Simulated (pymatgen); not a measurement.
# SrBi₃: X-ray powder diffraction

SrBi₃ is cubic, space group Pm3̄m (No. 221). This is a computed pattern, not a measured one: kinematic X-ray intensities for Cu Kα₁ radiation (1.5406 Å) from 5° to 135°, with B factors of 0.9 to 1.2 Å² and neutral spherical atoms. Lines under 1 % of the strongest are left out.

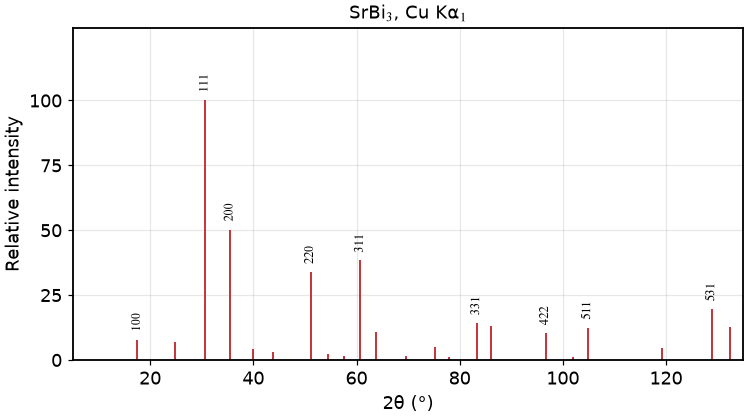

**What d belongs to the highest line, at 2θ = 30.62°?** d = λ / (2 sin θ) = 1.5406 / (2 × sin 15.310°) = 2.917 Å; the planes are (111).

**Where would the line at 35.51° stand with Co Kα radiation (1.79026 Å)?** The spacing stays at 2.526 Å, so sin θ = 1.79026 / (2 × 2.526) = 0.3544 and 2θ = 41.5°.

**The line at 35.51° is (200). How long is the edge of the cubic cell?** a = d√4 = 2.526 × 2.000 = 5.05 Å.

The run (pymatgen, X-ray powder pattern, SrBi3) took 2.4 s on 1 thread of Intel Xeon 6975P-C (Granite Rapids), shared host.
